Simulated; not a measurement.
**Run report: CrAgO$_{2}$, single-point calculation**

The run: single-point calculation of CrAgO$_{2}$ (R-3m, 4 atoms in the cell). Method and program: DFT, PBEsol, plane waves, PAW, spin-polarised.

The structure derives from an entry of the Crystallography Open Database. Figures and captions count atoms from 1; the log counts them from 0 in places.

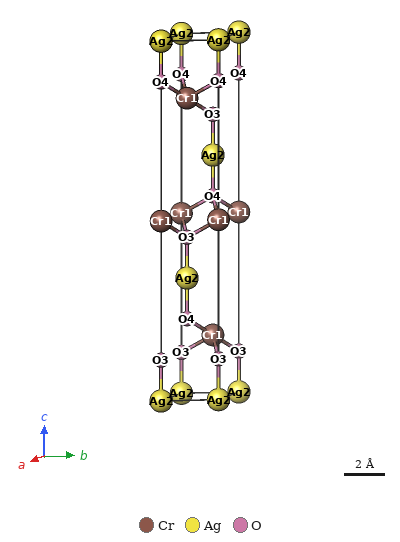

Figure 1. The structure (ball-and-stick view of the cell 3 times as large as that of the calculation, set on its symmetry axes, seen slightly off an axis; atoms are numbered from 1 in the order of the input).

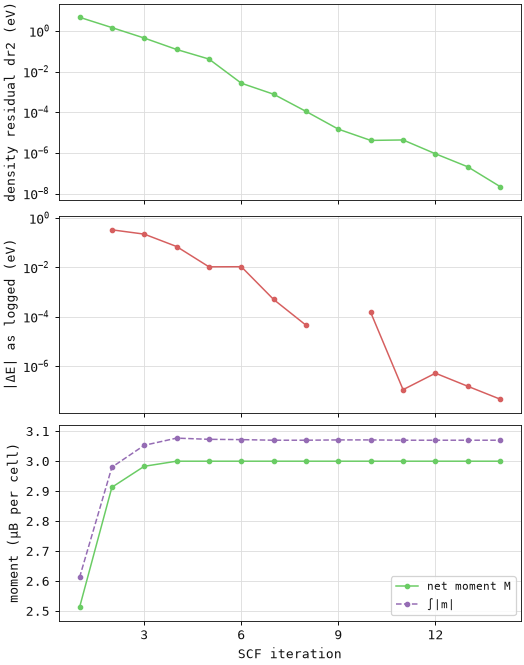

Figure 2. Convergence of the self-consistent field: density residual dr2, size of the energy change and magnetic moment against the SCF iteration. The residual falls almost steadily, with no more than small rises. The net moment goes from 2.5 to 3.0 μB per cell.

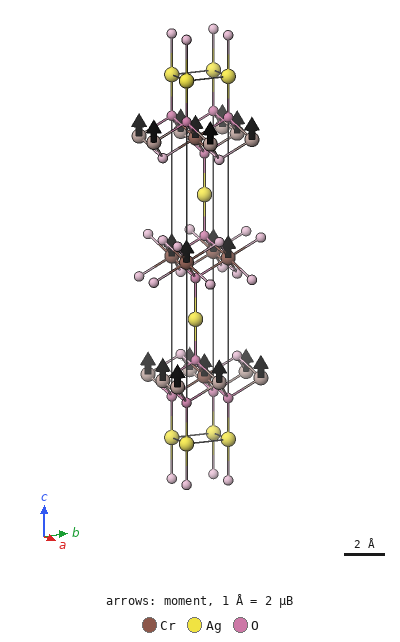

Figure 3. Magnetic moments of the sites as black arrows (ball-and-stick view of the cell 3 times as large as that of the calculation, set on its symmetry axes, seen slightly off an axis; neighbours outside the cell are drawn fainter); small moments hardly show. The run is collinear, so the axis drawn is arbitrary. Site moments: Cr1 (2.37 μB). They are counted near the atoms and needn't add up to the moment of the cell. Atoms are counted from 1 in the order of the input.

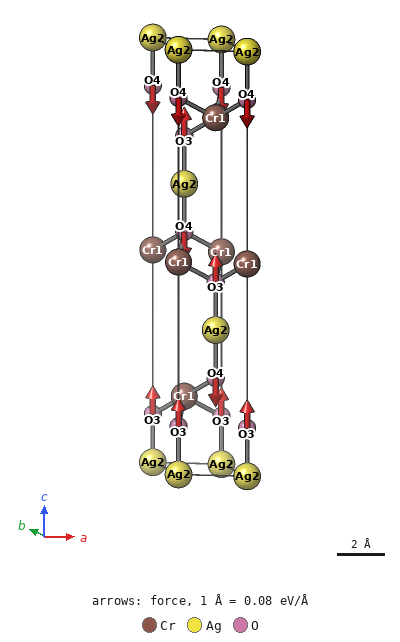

Figure 4. Forces on the atoms as red arrows (ball-and-stick view of the cell 3 times as large as that of the calculation, set on its symmetry axes, seen slightly off an axis; atoms are numbered from 1 in the order of the input). The largest act on O3, O4 (0.10 eV/Å). The geometry is not a stationary point of this energy.

The input that produced these results follows, with the program's output.

**Input**
```yaml
crystal:
  lattice:
    - [1.4898793978, 0.8601822714, 6.1993430998]
    - [-1.4898793978, 0.8601822714, 6.1993430998]
    - [0.0, -1.7203645428, 6.1993430998]
  atoms:
    - { symbol: Cr, position: [0.5, 0.5, 0.5], spin: 2.64 }
    - { symbol: Ag, position: [0.0, 0.0, 0.0] }
    - { symbol: O, position: [0.1132984916, 0.1132984916, 0.1132984916] }
    - { symbol: O, position: [0.8867015084, 0.8867015084, 0.8867015084] }
basis:
  xc_grid: 2
kpoints:
  mp_grid: { grid: [12, 12, 12] }
hamiltonian:
  xc: pbesol
scf:
  occupations: { method: cold, width: 0.025 }
output:
  forces: true
  eigenvalues: true
  stress: true
magnetization:
  spin_polarized: true
```

Launched with:
```bash
dft run input.yaml --threads 1 --pin off --max-ram 2560MiB --backend cpu --events-out ev --progress --plain --runs-dir out
```

**What the program printed**
```
basis.fft_grid_basis auto: the FFT boxes are laid along the combinations [[1, 0, -1], [0, 1, -1], [0, 0, 1]] of the cell's own vectors, 2.980, 2.980 and 6.434 Å long. The dense box has 20×20×45 points. Along the cell's own vectors, as sized, it would have 45×45×45, 5.06 times as many. Of the 12 symmetry operations that the crystal satisfies within crystal.symmetry.tolerance (time reversal apart; of a slab, those that keep its plane) the dense box along the cell's own vectors carries 12, and the one as laid loses 8 of those. basis.fft_grid_basis: typed keeps the cell's own vectors: state it where this run's energies or levels are differenced outside the engine with another run's, or held beside a run that keeps those vectors.
Engine: dft, aarch64-unknown-linux-gnu
Pseudopotentials: kind: paw
Pseudopotential: Cr, paw, valence charge 14, recommended cutoff 420 eV (normal), Cr.paw
Pseudopotential: Ag, paw, valence charge 19, recommended cutoff 420 eV (normal), Ag.paw
Pseudopotential: O, paw, valence charge 6, recommended cutoff 420 eV (normal), O.paw
Functional definition: PBEsol
  exchange = pbesol_x
  correlation = pbesol_c
Crystal: 4 atoms, lattice volume = 47.669 Å³
Basis set: ecut = 420 eV, 915 PW (Γ), FFT grids on a1−a3, a2−a3, a3, exchange–correlation on 40×40×90 points (8 copies of the dense FFT grid, shifted against one another)
Bands: 29, of which v1, the nominal top of the filled ones, is band 23 counted from 1 (22 counted from 0)
Symmetry: 12 space group operations
Space group: R-3m (ITA 166), of the structure as read, at distance tolerance 3.6e-5 Å
Magnetic group: BNS 166.97 (UNI 1327), of the structure as read, at distance tolerance 3.6e-5 Å
k-points: 189 of 1728
Non-local potential: Cr, projectors of the file, l = 0: 3, l = 1: 2, l = 2: 3, l = 3: 1
Non-local potential: Ag, projectors of the file, l = 0: 3, l = 1: 2, l = 2: 2, l = 3: 1
Non-local potential: O, projectors of the file, l = 0: 2, l = 1: 2, l = 2: 1
PAW form: soft (Blöchl's): semilocal exchange-correlation on the pseudo side does not see the compensation charge
PAW frozen core: Cr, regenerated for the run's functional, and the local potential with it (the file was generated under x = pbe(κ = 0.804, μ = 0.2195149727645171), c = pbe(β = 0.06672455060314922))
PAW frozen core: Ag, regenerated for the run's functional, and the local potential with it (the file was generated under x = pbe(κ = 0.804, μ = 0.2195149727645171), c = pbe(β = 0.06672455060314922))
PAW frozen core: O, regenerated for the run's functional, and the local potential with it (the file was generated under x = pbe(κ = 0.804, μ = 0.2195149727645171), c = pbe(β = 0.06672455060314922))
PAW one-centre angular grid: Cr, 590 points (default); XC on 64 Gauss nodes
PAW one-centre angular grid: Ag, 590 points (default); XC on 64 Gauss nodes
PAW one-centre angular grid: O, 110 points (default); XC on 64 Gauss nodes
Initial density: superposition of atomic densities (chi_scale 0.1, normalization cell, long waves kept (reshape's long-wave potential 0.59 eV rms))
Starting moments: Σ|m| = 2.64 μB on 1 of 4 sites
Initial wavefunctions: pseudopotential atomic-orbital guess
Functional: x = pbesol(κ = 0.804, μ = 0.12345679012345678), c = pbesol(β = 0.046)
SCF iter   1: F=—  HF=-11994.003010 eV  |F-HF|=—  |Δ(HF+E_count)|=         —  Δρ=4.49e-2 (↑4.33e-2 ↓4.49e-2)  dr2=4.73e0  dr2_m=1.80e-1  M=2.512 μB ∫|m|=2.612 μB  β_m=0.30  ethr=3.10e-3  ⟨swp⟩=5.0  Hψ=38158  notcnv=0
Mixer restart at iter 1: flushing history
preconditioner: auto → Kerker (q_TF=auto, 2.702 Å⁻¹)  [metal: Δε(μ)=0.011 eV  Ē_g=10.708 eV  σ=0.025 eV  W_gap=0.24  n_scr=16 (ndim 8)  ℏωp=29.0 eV  f_vac=0.000  D(μ)=3.68/eV (n_scr^D=42)]
spin=Collinear: Kerker preconditioning applied to the charge; magnetization (m = ρ↑ − ρ↓) channel mixes plain (no charge-response kernel on spin).
SCF iter   2: F=—  HF=-11993.670166 eV  |F-HF|=—  |Δ(HF+E_count)|=   3.33e-1  Δρ=3.72e-2 (↑3.25e-2 ↓3.72e-2)  dr2=1.47e0  dr2_m=3.27e-1  M=2.913 μB ∫|m|=2.980 μB  β_m=0.53  ethr=3.10e-3  ⟨swp⟩=2.0  Hψ=16375  notcnv=0  defer=439
SCF iter   3: F=—  HF=-11993.446668 eV  |F-HF|=—  |Δ(HF+E_count)|=   2.23e-1  Δρ=1.13e-2 (↑9.53e-3 ↓1.13e-2)  dr2=4.49e-1  dr2_m=1.77e-2  M=2.983 μB ∫|m|=3.053 μB  β_m=0.58  ethr=3.10e-3  ⟨swp⟩=2.0  Hψ=14426  notcnv=0  defer=440
SCF iter   4: F=—  HF=-11993.376411 eV  |F-HF|=—  |Δ(HF+E_count)|=   7.03e-2  Δρ=5.22e-3 (↑4.61e-3 ↓5.22e-3)  dr2=1.23e-1  dr2_m=4.81e-3  M=3.000 μB ∫|m|=3.077 μB  β_m=0.72  ethr=9.98e-4  ⟨swp⟩=2.0  Hψ=15660  notcnv=0  defer=462
SCF iter   5: F=—  HF=-11993.365853 eV  |F-HF|=—  |Δ(HF+E_count)|=   1.06e-2  Δρ=3.79e-3 (↑3.79e-3 ↓2.92e-3)  dr2=4.16e-2  dr2_m=2.76e-3  M=3.000 μB ∫|m|=3.073 μB  β_m=0.76  ethr=2.73e-4  ⟨swp⟩=2.0  Hψ=13108  notcnv=0  defer=465
SCF iter   6: F=—  HF=-11993.355170 eV  |F-HF|=—  |Δ(HF+E_count)|=   1.07e-2  Δρ=1.02e-3 (↑1.02e-3 ↓1.02e-3)  dr2=2.69e-3  dr2_m=2.11e-4  M=3.000 μB ∫|m|=3.072 μB  β_m=0.87  ethr=9.25e-5  ⟨swp⟩=2.0  Hψ=14261  notcnv=0  defer=468
SCF iter   7: F=—  HF=-11993.354665 eV  |F-HF|=—  |Δ(HF+E_count)|=   5.05e-4  Δρ=8.75e-4 (↑8.75e-4 ↓4.24e-4)  dr2=7.70e-4  dr2_m=2.84e-5  M=3.000 μB ∫|m|=3.070 μB  β_m=0.93  ethr=5.98e-6  ⟨swp⟩=2.5  Hψ=19703  notcnv=0  defer=468
SCF iter   8: F=—  HF=-11993.354711 eV  |F-HF|=—  |Δ(HF+E_count)|=   4.59e-5  Δρ=3.83e-4 (↑3.83e-4 ↓1.96e-4)  dr2=1.10e-4  dr2_m=2.80e-5  M=3.000 μB ∫|m|=3.070 μB  β_m=0.88  ethr=1.71e-6  ⟨swp⟩=2.8  Hψ=18720  notcnv=0  defer=471
SCF iter   9: F=—  HF=-11993.354688 eV  |F-HF|=—  |Δ(HF+E_count)|=         —  Δρ=1.26e-4 (↑1.26e-4 ↓9.25e-5)  dr2=1.47e-5  dr2_m=3.76e-6  M=3.000 μB ∫|m|=3.071 μB  β_m=0.88  ethr=2.46e-7  ⟨swp⟩=2.1  Hψ=15714  notcnv=0  defer=472
Mixer restart at iter 9: flushing history
iteration 9: the input's own smearing fills from here on; a Gaussian of 0.025 eV has filled iterations ahead of it
SCF iter  10: F=—  HF=-11993.354839 eV  |F-HF|=—  |Δ(HF+E_count)|=   1.51e-4  S|Δr|=    0.00e0  Δρ=4.58e-5 (↑4.58e-5 ↓4.16e-5)  dr2=4.11e-6  dr2_m=3.46e-8  M=3.000 μB ∫|m|=3.071 μB  β_m=0.87  ethr=3.27e-8  ⟨swp⟩=2.3  Hψ=16323  notcnv=0  defer=472
SCF iter  11: F=—  HF=-11993.354839 eV  |F-HF|=—  |Δ(HF+E_count)|=   1.13e-7  S|Δr|=    0.00e0  Δρ=4.76e-5 (↑4.76e-5 ↓2.74e-5)  dr2=4.33e-6  dr2_m=7.48e-8  M=3.000 μB ∫|m|=3.070 μB  β_m=0.87  ethr=9.14e-9  ⟨swp⟩=2.0  Hψ=17037  notcnv=0  defer=472
SCF iter  12: F=—  HF=-11993.354838 eV  |F-HF|=—  |Δ(HF+E_count)|=   5.25e-7  S|Δr|=    0.00e0  Δρ=2.02e-5 (↑2.02e-5 ↓1.55e-5)  dr2=9.05e-7  dr2_m=1.14e-8  M=3.000 μB ∫|m|=3.070 μB  β_m=0.84  ethr=9.14e-9  ⟨swp⟩=2.2  Hψ=15083  notcnv=0  defer=472
SCF iter  13: F=—  HF=-11993.354838 eV  |F-HF|=—  |Δ(HF+E_count)|=   1.55e-7  S|Δr|=    0.00e0  Δρ=7.87e-6 (↑7.87e-6 ↓7.84e-6)  dr2=2.06e-7  dr2_m=8.28e-10  M=3.000 μB ∫|m|=3.070 μB  β_m=0.81  ethr=2.01e-9  ⟨swp⟩=2.3  Hψ=15697  notcnv=0  defer=472
SCF iter  14: F=-11993.354838 eV  HF=-11993.354838 eV  |F-HF|=1.74e-8  |Δ(HF+E_count)|=   4.67e-8  S|Δr|=    0.00e0  Δρ=2.39e-6 (↑2.39e-6 ↓2.22e-6)  dr2=2.19e-8  dr2_m=1.02e-10  M=3.000 μB ∫|m|=3.070 μB  ethr=2.22e-10  ⟨swp⟩=9.1  Hψ=36552  notcnv=0
SCF 1 converged in 14 iterations: F = -11993.354838 eV  dr2 = 2.19e-8
  greatest PAW one-centre occupation: 1.001 electrons in one spin orbital (limit 2), on the Ag atom at site 1 (counted from 0), in its partial waves of l = 0
this state was not tested for a lower state beside it, because cold or Methfessel-Paxton smearing, or corrected tetrahedra, fill the levels in a way that the test cannot read (fill_not_monotonic; see scf.lower_state_search)
SCF converged after 14 iterations
Magnetization: 3.0000 μB (24.0000 up, 21.0000 down)
Absolute magnetization: 3.0721 μB (∫|ρ↑−ρ↓|, with the PAW one-centre terms)
Spin contamination: 0.0217 ħ² per cell (⟨S²⟩ above its minimum at these occupations)
Per-site moments (μB) at R_I (Å): [(2.370411944166008, 0.819287260597105), (0.021153848229524454, 0.8691905748712827), (0.004146547525919039, 0.8192872605971053), (0.004146547525919055, 0.819287260597105)]
Free energy (F): -11993.354838 eV
Harris-Foulkes:  -11993.354838 eV  (|F-HF|=1.74e-8)
Internal energy: -11993.354838 eV  (E = F + TS)
E sigma→0 (E₀):  -11993.354838 eV
Fermi energy:    13.072406 eV
Step filling:    the computed levels leave a gap of 0.2691 eV = 10.8 smearing widths at the electron count; against every level under it full and every level over it empty, smearing changes F+E_penalty+E_count by -4.48e-17 meV and its σ→0 estimate by -2.73e-15 meV
--- Per-component energies (eV) ---
  E_band       = -512.916062
  E_kinetic    = 1215.600880
  E_local      = -4623.529621  (includes V_loc(G=0)·N_el)
  E_nonlocal   = 263.006082
  E_hartree    = 1974.627363
  E_xc         = -465.295275
  E_vxc        = -595.369147  (∫ρ·V_xc dr)
  E_paw        = -5307.662864  (= ΣΔE_a)
  E_vpaw       = -721.885602  (= ΣTr[D̂ρ^β])
  E_aug_tail   = 0.005484  (compensation charges beyond the density's cutoff)
  E_ewald      = -5050.660202
  E_core_change = 0.553314  (= ΣΔE_core)
  E_smearing   = 0.000000  (= −TS)
  E_closure    = 0.000000  (closes the sum)
  Σ components = -11993.354838   (vs F -11993.354838, Δ=0.00e0)
--- Forces (eV/Å), atoms counted from 1 ---
  atom   1  Cr    -0.00000000    -0.00000000     0.00000000
  atom   2  Ag    -0.00000000    -0.00000000     0.00000000
  atom   3  O      0.00000000     0.00000000     0.10343000
  atom   4  O      0.00000000    -0.00000000    -0.10343000
  max |Σ_I F_I| component: 6.59e-31 eV/Å
--- Stress (GPa, compression-positive) ---
       -2.589917       0.000000       0.000000
        0.000000      -2.589917       0.000000
        0.000000       0.000000      -3.856347
  P = ⅓ Tr σ = -3.0121 GPa (-30.121 kbar)
--- Band table (eV; the first three rows and the last of 378) ---
  k-point 0 ↑: bands = ["-78.8974", "-59.7976", "-42.4446", "-42.3519", "-42.3519", "-31.2649", "-31.1929", "-31.1929", "-7.1682", "-5.5771", "4.7706", "6.9913", "7.0192", "7.0192", "8.4499", "8.4499", "8.9406", "9.4166", "9.4166", "10.2048", "10.2048", "11.7570", "11.7570", "11.8585", "14.1258", "15.8263", "15.8263", "18.2161", "20.7433"]
  k-point 1 ↑: bands = ["-78.8969", "-59.7962", "-42.4439", "-42.3578", "-42.3534", "-31.2627", "-31.2057", "-31.1957", "-7.0962", "-5.5877", "4.8598", "6.8250", "7.0677", "7.1199", "8.4018", "8.5325", "9.1233", "9.3642", "9.3912", "9.8075", "10.0253", "11.8752", "11.9042", "11.9381", "14.2218", "15.5939", "15.7839", "18.5490", "20.9492"]
  k-point 2 ↑: bands = ["-78.8956", "-59.7925", "-42.4421", "-42.3736", "-42.3575", "-31.2566", "-31.2405", "-31.2034", "-6.8946", "-5.6179", "5.1043", "6.4701", "7.1990", "7.4225", "8.2900", "8.7624", "8.8598", "9.2239", "9.2493", "9.6069", "9.7666", "11.9961", "12.0637", "12.2632", "14.3710", "15.2166", "15.6869", "19.2936", "21.5127"]
  k-point 188 ↓: bands = ["-78.8822", "-56.8840", "-42.4237", "-42.3382", "-42.3382", "-28.3563", "-28.3563", "-28.3551", "-6.9550", "-5.6802", "6.3371", "6.9792", "7.1954", "7.7270", "7.7270", "8.4783", "8.4783", "8.8214", "8.8214", "10.8232", "10.8232", "14.7017", "14.7017", "14.8971", "15.5889", "17.1093", "17.1093", "17.3401", "21.6009"]
```

**Summary**

- outcome: converged
- space group (tolerance 0.01 Å): R-3m (166)
- electrons treated: 45
- free energy: −11993.3548 eV
- Fermi energy: 13.072 eV
- gap on the k-point mesh: 0.27 eV
- net moment of the cell: 3.00 μB
- integrated absolute moment: 3.07 μB
- pressure: −3.01 GPa
- largest force (length of the vector): 0.103 eV/Å
- hardware: 1 thread of Arm Neoverse N1, 16 GiB of memory available, shared host
- wall time: 71 s
- peak memory: 0.62 GiB

**Remarks**

Settings chosen away from the usual ones: basis.xc_grid set to 2; hamiltonian.xc set to pbesol (from pbe); scf.occupations.method set to cold (from gaussian); scf.occupations.width set to 0.025 (from 0.02); basis.ecutwfc removed. Warnings of the run: the state was not tested for a lower one. Semilocal DFT without U tends to delocalise the d electrons of such compounds and to underestimate the gap.
